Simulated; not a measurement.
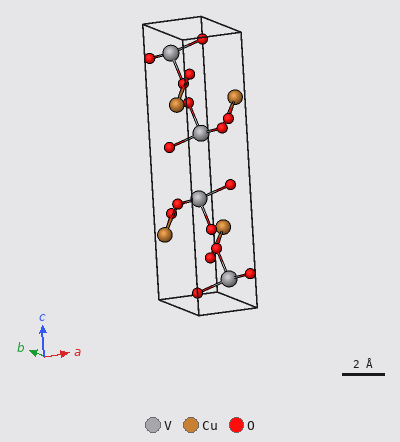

*The input geometry (ball-and-stick view of the cell of the calculation, seen slightly off an axis).*

## Geometry relaxation, with input and output: V2CuO6 (part 1 of 2)

The run: geometry relaxation of V2CuO6 (P-1, 18 atoms in the cell). Method and program: DFT r2SCAN, scalar-relativistic, plane waves, PAW, spin-polarised.

The structure derives from a Materials Project entry. Figures and captions count atoms from 1; the log counts them from 0 in places.

## The input
```yaml
crystal:
  lattice:
    - [-3.5895079414, 0.0981882511, -0.0515803961]
    - [-1.4986564548, -4.654893849, 0.3420104907]
    - [-0.7570001763, -0.8823130544, 13.1378078556]
  atoms:
    - { symbol: V, position: [-0.2110281759, -0.6403047209, 0.0902296194] }
    - { symbol: V, position: [-0.7889718241, -0.8596952791, 0.4097703806] }
    - { symbol: Cu, position: [0.0, -0.25, 0.25], spin: 0.72 }
    - { symbol: O, position: [-0.0793666163, -0.9929988835, 0.1256960311] }
    - { symbol: O, position: [-0.9206333837, -0.5070011165, 0.3743039689] }
    - { symbol: O, position: [-0.2853353394, -0.477523461, 0.1937460904] }
    - { symbol: O, position: [-0.7146646606, -1.022476539, 0.3062539096] }
    - { symbol: O, position: [-0.274905402, -0.9147042882, 0.4498598497] }
    - { symbol: O, position: [-0.725094598, -0.5852957118, 0.0501401503] }
    - { symbol: V, position: [-0.2110281759, -0.1403047209, 0.5902296194] }
    - { symbol: V, position: [-0.7889718241, -0.3596952791, 0.9097703806] }
    - { symbol: Cu, position: [0.0, 0.25, 0.75], spin: -0.72 }
    - { symbol: O, position: [-0.0793666163, -0.4929988835, 0.6256960311] }
    - { symbol: O, position: [-0.9206333837, -0.0070011165, 0.8743039689] }
    - { symbol: O, position: [-0.2853353394, 0.022476539, 0.6937460904] }
    - { symbol: O, position: [-0.7146646606, -0.522476539, 0.8062539096] }
    - { symbol: O, position: [-0.274905402, -0.4147042882, 0.9498598497] }
    - { symbol: O, position: [-0.725094598, -0.0852957118, 0.5501401503] }
basis:
  ecutwfc: 500
  ecutrho_ratio: 4
kpoints:
  mp_grid: { grid: [6, 4, 2] }
hamiltonian:
  xc: r2scan
scf:
  occupations: { method: gaussian, width: 0.05 }
output:
  forces: true
  stress: true
  eigenvalues: true
  populations: true
magnetization:
  spin_polarized: true
relax:
  f_tol: 0.01
  max_steps: 30
  cell: { stress_tol: 0.05 }
checkpoint:
  read: start.run
  write: ck
  compress: false
  write_wavefunctions: false
  write_every: 100000
```

Run on 4 threads of AMD EPYC (Zen 3), 189 GiB of memory available, shared host.

Launch command:
```bash
dft run input.yaml --threads 4 --pin off --max-ram 10240MiB --backend cpu --events-out ev --progress --plain --runs-dir out
```

## Output
```
Warning: checkpoint.read: spin seed differs: saved f88f2afa8b40…, current 47c04c9d558c…; the loaded state replaces the seed-built initial guess (but the starting_ns of a DFT+U solve that opens without the state's occupation matrices), so the run may converge into the producing seed's basin, or, where the symmetry group that follows from this deck's starting moments and starting_ns does not hold the saved magnetisation, lose that magnetisation at its first build. Where atoms have moved since the state was saved, this difference can also decide whether moments are moved with them. A self-consistent run of this deck without the state starts from its starting moments and, under a DFT+U term, its starting_ns
Engine: dft, x86_64-unknown-linux-gnu
Pseudopotentials: kind: paw
Pseudopotential: V, paw, valence charge 13, recommended cutoff 500 eV (meta_gga), V.paw
Pseudopotential: Cu, paw, valence charge 19, recommended cutoff 500 eV (meta_gga), Cu.paw
Pseudopotential: O, paw, valence charge 6, recommended cutoff 500 eV (meta_gga), O.paw
Functional definition: r2SCAN
  parameter k0 = 0.174
  parameter k1 = 0.065
  parameter a1 = 4.9479
  exchange = r2scan_x(k0 = k0, k1 = k1, a1 = a1)
  correlation = r2scan_c
Crystal: 18 atoms, lattice volume = 220.455 Å³
Basis set: ecut = 500 eV, 5617 PW (Γ), exchange–correlation on 108×144×400 points (64 copies of the dense FFT grid, shifted against one another)
Bands: 100, of which v1, the nominal top of the filled ones, is band 81 counted from 1 (80 counted from 0)
Symmetry: 2 space group operations
Space group: P-1 (ITA 2), of the structure as read, at distance tolerance 6.0e-5 Å
Magnetic group: BNS 2.7 (UNI 7), of the structure as read, at distance tolerance 6.0e-5 Å
k-points: 28 of 48
Non-local potential: V, projectors of the file, l = 0: 3, l = 1: 2, l = 2: 3, l = 3: 1
Non-local potential: Cu, projectors of the file, l = 0: 3, l = 1: 2, l = 2: 3, l = 3: 1
Non-local potential: O, projectors of the file, l = 0: 2, l = 1: 2, l = 2: 1
PAW form: soft (Blöchl's): semilocal exchange-correlation on the pseudo side does not see the compensation charge
PAW frozen core: V, regenerated for the run's functional (the file was generated under x = pbe(κ = 0.804, μ = 0.2195149727645171), c = pbe(β = 0.06672455060314922))
PAW frozen core: Cu, regenerated for the run's functional (the file was generated under x = pbe(κ = 0.804, μ = 0.2195149727645171), c = pbe(β = 0.06672455060314922))
PAW frozen core: O, regenerated for the run's functional (the file was generated under x = pbe(κ = 0.804, μ = 0.2195149727645171), c = pbe(β = 0.06672455060314922))
PAW one-centre angular grid: V, 590 points (default); XC on 160 Gauss nodes
PAW one-centre angular grid: Cu, 590 points (default); XC on 160 Gauss nodes
PAW one-centre angular grid: O, 302 points (default); XC on 160 Gauss nodes
Initial density: read from a saved state, or passed on in memory by an earlier SCF of this step, an earlier step, the calling program or the single point that the run made first
Stability of the state it starts from, as read at its close in the collinear treatment: not read, because the mixer in use, unlike msr1, does not test its closes by its own steps (another_mixer); its run was given moments
Starting moments: Σ|m| = 1.44 μB on 2 of 18 sites; this step starts from the density that it was given
Initial wavefunctions: pseudopotential atomic-orbital guess
Functional: x = r2scan, c = r2scan; τ floored in thin density (d = 2e-4 eV/Å³)
the translation (0, 0.5, 0.5) carries every atom to within crystal.symmetry.tolerance of an atom of its element with the starting moment reversed, but both spin channels are solved: the run starts from a saved state that isn't shown to keep it, or this solve from the single point that its walk made first
iter 1 solved again at ethr=5.86e-8 eV; its pass at ethr=3.10e-3 eV (dr2=9.50e-5 eV) is discarded
SCF iter   1: F=—  HF=-31760.740535 eV  |F-HF|=—  |Δ(HF+E_count)|=         —  Δρ=1.24e-6 (↑1.24e-6 ↓1.20e-6)  dr2=7.42e-9  dr2_τ=1.08e-10  dr2_m=1.41e-9  M=0.000 μB ∫|m|=2.186 μB  β_m=0.30  ethr=5.86e-8  ⟨swp⟩=3.3  Hψ=35345  notcnv=0
eigensolver tolerance schedule: the retry pair's looser diagonalisation over-reported the residual by 12799.52 of it (diagonalisation noise at 0.32 of the residual, at the tolerance the schedule requests for it); recorded, not acted on — ethr = c·dr2/N_el stays at c = 1.0e-1
preconditioner: auto → Resta (q_TF=auto, 2.592 Å⁻¹)  ε∞=8.2  [insulator: Δε(μ)=1.430 eV  Ē_g=9.952 eV  σ=0.050 eV  W_gap=1.00  n_scr=62 (ndim 8)  ℏωp=26.7 eV  f_vac=0.155  D(μ)=0.00/eV (n_scr^D=0)  ε∞_Penn≈8.2]
spin=Collinear: Resta preconditioning applied to the charge; magnetization (m = ρ↑ − ρ↓) channel mixes plain (no charge-response kernel on spin).
SCF iter   2: F=-31760.740535 eV  HF=-31760.740535 eV  |F-HF|=2.25e-9  |Δ(HF+E_count)|=   1.44e-7  Δρ=1.11e-6 (↑1.10e-6 ↓1.11e-6)  dr2=6.07e-9  dr2_τ=1.95e-10  dr2_m=1.14e-9  M=0.000 μB ∫|m|=2.186 μB  ethr=4.58e-12  ⟨swp⟩=5.9  Hψ=17823  notcnv=0
SCF 1 converged in 2 iterations: F = -31760.740535 eV  dr2 = 6.07e-9
  greatest PAW one-centre occupation: 1.000 electrons in one spin orbital (limit 2), on the Cu atom at site 11 (counted from 0), in its partial waves of l = 0
relax step   1: F+E_penalty+E_count = -31760.74053501 eV  Δ(F+E_penalty+E_count) = +0.000e0 eV  max|allowed force component| = 9.196e-3 eV/Å  Δτ_max = 0.0000 Å  P = -0.071 GPa  Ω = 220.455 Å³  (2 SCF iters, dr2 threshold 1.00e-7 eV, accepted)
Crystal: 18 atoms, lattice volume = 220.313 Å³
Basis set: ecut = 500 eV, 5615 PW (Γ), exchange–correlation on 108×144×400 points (64 copies of the dense FFT grid, shifted against one another)
Initial density: handed on by an earlier stage of this run
Initial wavefunctions: those handed on with the density
the translation (0, 0.5, 0.5) carries every atom to within crystal.symmetry.tolerance of an atom of its element with the starting moment reversed, but both spin channels are solved: the run starts from a saved state that isn't shown to keep it, or this solve from the single point that its walk made first
iter 1 solved again at ethr=1.82e-8 eV; its pass at ethr=3.10e-3 eV (dr2=2.95e-5 eV) is discarded
SCF iter   1: F=—  HF=-31760.740639 eV  |F-HF|=—  |Δ(HF+E_count)|=         —  Δρ=7.44e-5 (↑7.44e-5 ↓7.44e-5)  dr2=2.59e-5  dr2_τ=7.83e-5  dr2_m=1.02e-6  M=0.000 μB ∫|m|=2.186 μB  β_m=0.30  ethr=1.82e-8  ⟨swp⟩=2.3  Hψ=21232  notcnv=0
preconditioner: auto → Resta (q_TF=auto, 2.592 Å⁻¹)  ε∞=8.2  [insulator: Δε(μ)=1.430 eV  Ē_g=9.953 eV  σ=0.050 eV  W_gap=1.00  n_scr=62 (ndim 8)  ℏωp=26.7 eV  f_vac=0.155  D(μ)=0.00/eV (n_scr^D=0)  ε∞_Penn≈8.2]
spin=Collinear: Resta preconditioning applied to the charge; magnetization (m = ρ↑ − ρ↓) channel mixes plain (no charge-response kernel on spin).
SCF iter   2: F=—  HF=-31760.740738 eV  |F-HF|=—  |Δ(HF+E_count)|=   9.97e-5  Δρ=3.83e-5 (↑3.83e-5 ↓3.83e-5)  dr2=6.25e-6  dr2_τ=1.83e-7  dr2_m=3.49e-7  M=0.000 μB ∫|m|=2.186 μB  β_m=0.30  ethr=1.60e-8  ⟨swp⟩=2.0  Hψ=10136  notcnv=0  κ⁻¹=1.0e0(r=1)
SCF iter   3: F=—  HF=-31760.740717 eV  |F-HF|=—  |Δ(HF+E_count)|=   2.15e-5  Δρ=2.62e-5 (↑2.62e-5 ↓2.62e-5)  dr2=3.09e-6  dr2_τ=8.54e-8  dr2_m=1.81e-7  M=0.000 μB ∫|m|=2.186 μB  β_m=0.30  ethr=3.86e-9  ⟨swp⟩=2.0  Hψ=8065  notcnv=0  κ⁻¹=1.8e-2(r=2)
SCF iter   4: F=—  HF=-31760.740718 eV  |F-HF|=—  |Δ(HF+E_count)|=   5.95e-7  Δρ=1.58e-5 (↑1.58e-5 ↓1.58e-5)  dr2=1.05e-6  dr2_τ=2.85e-8  dr2_m=7.31e-8  M=0.000 μB ∫|m|=2.186 μB  β_m=0.30  ethr=1.91e-9  ⟨swp⟩=1.0  Hψ=5600  notcnv=0  κ⁻¹=1.2e-2(r=3)
SCF iter   5: F=—  HF=-31760.740718 eV  |F-HF|=—  |Δ(HF+E_count)|=   4.37e-7  Δρ=7.40e-6 (↑7.40e-6 ↓7.40e-6)  dr2=3.09e-7  dr2_τ=5.24e-9  dr2_m=1.91e-8  M=0.000 μB ∫|m|=2.186 μB  β_m=0.30  ethr=6.51e-10  ⟨swp⟩=2.0  Hψ=8043  notcnv=0  κ⁻¹=7.3e-4(r=4)
SCF iter   6: F=—  HF=-31760.740718 eV  |F-HF|=—  |Δ(HF+E_count)|=   9.65e-8  Δρ=3.60e-6 (↑3.60e-6 ↓3.60e-6)  dr2=1.23e-7  dr2_τ=1.19e-9  dr2_m=4.34e-9  M=0.000 μB ∫|m|=2.186 μB  β_m=0.30  ethr=1.91e-10  ⟨swp⟩=2.0  Hψ=10136  notcnv=0  κ⁻¹=2.0e-4(r=5)
SCF iter   7: F=—  HF=-31760.740718 eV  |F-HF|=—  |Δ(HF+E_count)|=   9.99e-9  Δρ=1.67e-6 (↑1.67e-6 ↓1.67e-6)  dr2=2.62e-8  dr2_τ=3.29e-10  dr2_m=4.19e-10  M=0.000 μB ∫|m|=2.186 μB  β_m=0.30  ethr=7.57e-11  ⟨swp⟩=2.2  Hψ=8556  notcnv=0  κ⁻¹=3.3e-5(r=6)
SCF iter   8: F=-31760.740718 eV  HF=-31760.740718 eV  |F-HF|=4.91e-9  |Δ(HF+E_count)|=   5.73e-9  Δρ=1.28e-6 (↑1.27e-6 ↓1.28e-6)  dr2=9.77e-9  dr2_τ=1.26e-10  dr2_m=6.23e-10  M=0.000 μB ∫|m|=2.186 μB  ethr=1.20e-11  ⟨swp⟩=4.9  Hψ=16966  notcnv=0
SCF 2 converged in 8 iterations: F = -31760.740718 eV  dr2 = 9.77e-9
  greatest PAW one-centre occupation: 1.000 electrons in one spin orbital (limit 2), on the Cu atom at site 2 (counted from 0), in its partial waves of l = 0
relax step   2: F+E_penalty+E_count = -31760.74071811 eV  Δ(F+E_penalty+E_count) = -1.831e-4 eV  max|allowed force component| = 6.763e-3 eV/Å  Δτ_max = 0.0010 Å  P = -0.029 GPa  Ω = 220.313 Å³  energy of the carried Pulay correction = +1.040e-4 eV  (8 SCF iters, dr2 threshold 1.95e-8 eV, accepted)
Initial wavefunctions: pseudopotential atomic-orbital guess (no wavefunctions were taken with the density)
the translation (0, 0.5, 0.5) carries every atom to within crystal.symmetry.tolerance of an atom of its element with the starting moment reversed, but both spin channels are solved: the run starts from a saved state that isn't shown to keep it, or this solve from the single point that its walk made first
iter 1 solved again at ethr=5.86e-8 eV; its pass at ethr=3.10e-3 eV (dr2=9.49e-5 eV) is discarded
SCF iter   1: F=—  HF=-31760.740661 eV  |F-HF|=—  |Δ(HF+E_count)|=         —  Δρ=1.97e-6 (↑1.97e-6 ↓1.97e-6)  dr2=1.46e-8  dr2_τ=1.54e-9  dr2_m=6.57e-10  M=0.000 μB ∫|m|=2.186 μB  β_m=0.30  ethr=5.86e-8  ⟨swp⟩=3.2  Hψ=35277  notcnv=0
eigensolver tolerance schedule: the retry pair's looser diagonalisation over-reported the residual by 6480.85 of it (diagonalisation noise at 0.14 of the residual, at the tolerance the schedule requests for it); recorded, not acted on — ethr = c·dr2/N_el stays at c = 1.0e-1
preconditioner: auto → Resta (q_TF=auto, 2.592 Å⁻¹)  ε∞=8.2  [insulator: Δε(μ)=1.429 eV  Ē_g=9.953 eV  σ=0.050 eV  W_gap=1.00  n_scr=62 (ndim 8)  ℏωp=26.7 eV  f_vac=0.155  D(μ)=0.00/eV (n_scr^D=0)  ε∞_Penn≈8.2]
spin=Collinear: Resta preconditioning applied to the charge; magnetization (m = ρ↑ − ρ↓) channel mixes plain (no charge-response kernel on spin).
SCF iter   2: F=—  HF=-31760.740635 eV  |F-HF|=—  |Δ(HF+E_count)|=   2.62e-5  Δρ=1.79e-6 (↑1.79e-6 ↓1.79e-6)  dr2=1.58e-8  dr2_τ=6.47e-10  dr2_m=5.39e-10  M=0.000 μB ∫|m|=2.186 μB  β_m=0.30  ethr=9.04e-12  ⟨swp⟩=3.0  Hψ=10968  notcnv=0  κ⁻¹=1.0e0(r=1)
SCF iter   3: F=—  HF=-31760.740635 eV  |F-HF|=—  |Δ(HF+E_count)|=  6.11e-10  Δρ=1.41e-6 (↑1.41e-6 ↓1.41e-6)  dr2=8.75e-9  dr2_τ=3.55e-10  dr2_m=3.98e-10  M=0.000 μB ∫|m|=2.186 μB  β_m=0.30  ethr=9.04e-12  ⟨swp⟩=1.0  Hψ=5600  notcnv=0  κ⁻¹=1.5e-2(r=2)
SCF iter   4: F=—  HF=-31760.740635 eV  |F-HF|=—  |Δ(HF+E_count)|=   3.65e-9  Δρ=5.48e-7 (↑5.48e-7 ↓5.48e-7)  dr2=3.14e-9  dr2_τ=5.72e-11  dr2_m=3.68e-11  M=0.000 μB ∫|m|=2.186 μB  β_m=0.30  ethr=5.40e-12  ⟨swp⟩=2.0  Hψ=8056  notcnv=0  κ⁻¹=4.7e-3(r=3)
SCF iter   5: F=—  HF=-31760.740635 eV  |F-HF|=—  |Δ(HF+E_count)|=  4.47e-10  Δρ=3.15e-7 (↑3.15e-7 ↓3.15e-7)  dr2=9.32e-10  dr2_τ=1.31e-11  dr2_m=3.11e-12  M=0.000 μB ∫|m|=2.186 μB  β_m=0.30  ethr=1.94e-12  ⟨swp⟩=1.0  Hψ=5600  notcnv=0  κ⁻¹=1.8e-3(r=4)
SCF iter   6: F=—  HF=-31760.740635 eV  |F-HF|=—  |Δ(HF+E_count)|=  2.91e-11  Δρ=3.12e-7 (↑3.12e-7 ↓3.12e-7)  dr2=3.14e-10  dr2_τ=1.81e-11  dr2_m=1.58e-11  M=0.000 μB ∫|m|=2.186 μB  β_m=0.30  ethr=1.00e-12  ⟨swp⟩=1.0  Hψ=5600  notcnv=0  κ⁻¹=1.6e-3(r=5)
SCF iter   7: F=—  HF=-31760.740635 eV  |F-HF|=—  |Δ(HF+E_count)|=  1.71e-10  Δρ=2.12e-7 (↑2.12e-7 ↓2.12e-7)  dr2=1.97e-10  dr2_τ=6.45e-12  dr2_m=9.76e-12  M=0.000 μB ∫|m|=2.186 μB  β_m=0.30  ethr=1.00e-12  ⟨swp⟩=3.7  Hψ=14990  notcnv=0  κ⁻¹=2.8e-4(r=6)
SCF iter   8: F=-31760.740635 eV  HF=-31760.740635 eV  |F-HF|=4.00e-11  |Δ(HF+E_count)|=  1.16e-10  Δρ=1.25e-7 (↑1.25e-7 ↓1.25e-7)  dr2=7.68e-11  dr2_τ=1.38e-12  dr2_m=4.59e-12  M=0.000 μB ∫|m|=2.186 μB  ethr=1.00e-12  ⟨swp⟩=3.1  Hψ=14901  notcnv=0
SCF 3 converged in 8 iterations: F = -31760.740635 eV  dr2 = 7.68e-11
relax step   3: F+E_penalty+E_count = -31760.74063482 eV  Δ(F+E_penalty+E_count) = +8.329e-5 eV  max|allowed force component| = 6.779e-3 eV/Å  Δτ_max = 0.0000 Å  P = -0.028 GPa  Ω = 220.313 Å³  stress off target by 3.91e-2 GPa  SCF on the basis re-selected at this cell (its energy is not comparable with the rows above)  (8 SCF iters)
```

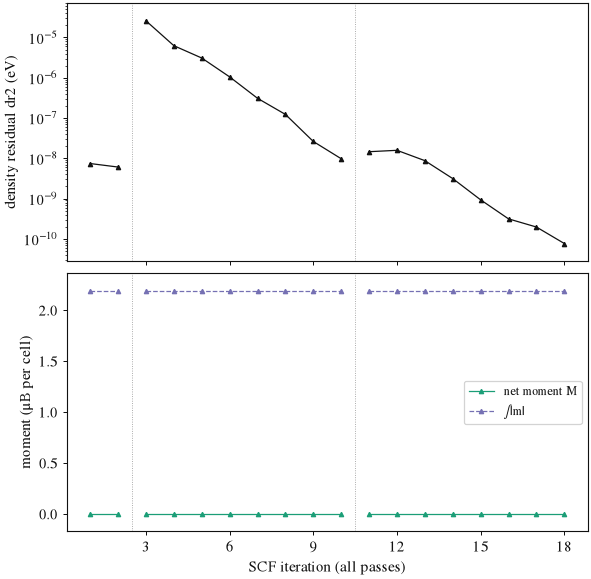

*Convergence of the self-consistent field: density residual dr2 and magnetic moment against the SCF iteration. The dotted lines part the SCF passes of the relaxation: geometry steps, rejected trials and re-solves on a re-selected basis.*

The passes take 2, 8 and 8 iterations. The net moment stays at 0.0 μB per cell.

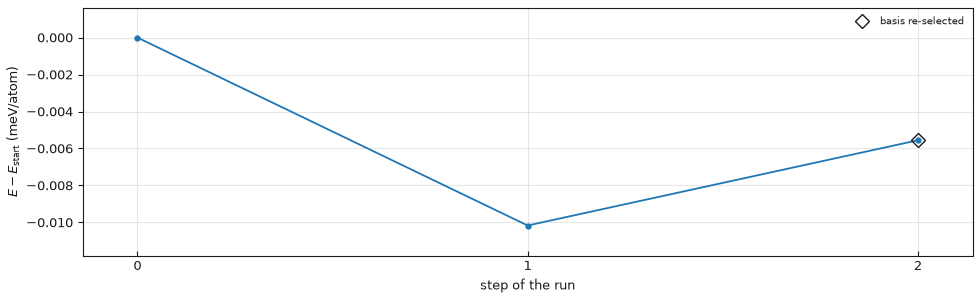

*Progress of the relaxation, step by step (the first geometry is step 0 here and step 1 in the log).*

The energy falls by next to nothing (0.0 meV per atom) in 1 geometry step. The largest force component goes from 0.0092 to 0.0068 eV/Å. Pressure: −0.07 GPa at the start and −0.03 GPa at the end. The atoms keep their places relative to the cell (all moves are under 0.005 Å). A last SCF at the same geometry on a re-selected plane-wave basis shifts the energy by +0.0 meV per atom.

```
basis re-selected at this cell: Δ(F+E_penalty+E_count) = +8.329e-5 eV, ΔP = +0.000 GPa vs the last step (what re-selecting the basis moved, of the pressure what is left beyond the Pulay correction that the steps carried, after the strain that the cell walked since its last selection, with what the two solves' SCF thresholds leave and, on support functions, any second-order correction that the steps lacked; it is no measure of the basis error at this ecutwfc). This SCF's stress stands 3.91e-2 GPa from its target on what of the cell is left free (relax.cell.stress_tol is 5.00e-2 GPa) and its largest allowed force component is 6.78e-3 eV/Å (relax.f_tol is 1.00e-2 eV/Å): within both
SCF converged after 8 iterations
Stability not checked: this state was not tested for a lower state beside it, because the mixer in use, unlike msr1, does not test its closes by its own steps (another_mixer; see scf.mixing.algorithm and scf.lower_state_search)
Magnetization: 0.0000 μB (81.0000 up, 81.0000 down)
Absolute magnetization: 2.1734 μB (∫|ρ↑−ρ↓|, with the PAW one-centre terms)
Spin contamination: 1.0076 ħ² per cell (⟨S²⟩ above its minimum at these occupations)
Per-site moments (μB) at R_I (Å): [(0.026829240505615824, 0.6841539081833518), (0.026829240505615814, 0.6841539081833513), (0.6540267834135663, 0.7795842980602475), (0.05416077627713165, 0.6841539081833518), (0.05416077627713164, 0.6841539081833513), (0.058401139652266065, 0.6842331174386995), (0.05840113965226607, 0.6842331174386991), (0.0028063716264632964, 0.7739415197144982), (0.002806371626463383, 0.7739415197144982), (-0.02682924137221321, 0.6841539092267404), (-0.026829241372213097, 0.6841539092267397), (-0.6540267791472333, 0.7795842937628544), (-0.05416077640304103, 0.6841539092267404), (-0.054160776403040886, 0.6841539092267397), (-0.05840113944584067, 0.6842331180036307), (-0.05840113944584068, 0.6842331180036307), (-0.0028063719406286984, 0.7739415195828264), (-0.002806371940628831, 0.7739415195828261)]
Free energy (F): -31760.740635 eV
Harris-Foulkes:  -31760.740635 eV  (|F-HF|=4.00e-11)
Internal energy: -31760.740635 eV  (E = F + TS)
E sigma→0 (E₀):  -31760.740635 eV
Fermi energy:    6.413745 eV
--- Per-component energies (eV) ---
  E_band       = -2592.325803
  E_kinetic    = 4041.662929
  E_local      = -22298.981860  (includes V_loc(G=0)·N_el)
  E_nonlocal   = 1144.764961
  E_hartree    = 9405.752933
  E_xc         = -1548.302437
  E_vxc        = -2246.932802  (∫ρ·V_xc dr)
  E_paw        = -9733.590721  (= ΣΔE_a)
  E_vpaw       = -2194.098626  (= ΣTr[D̂ρ^β])
  E_aug_tail   = 0.013430  (compensation charges beyond the density's cutoff)
  E_vtau       = 149.741595  (kinetic-family band-sum trace: ∫τ·v_τ [+ j·A + Jᵃ·Aᵃ] dr)
  E_ewald      = -12770.011238
  E_core_change = -2.048631  (= ΣΔE_core)
  E_smearing   = -0.000000  (= −TS)
  E_closure    = -0.000000  (closes the sum)
  Σ components = -31760.740635   (vs F -31760.740635, Δ=0.00e0)
```
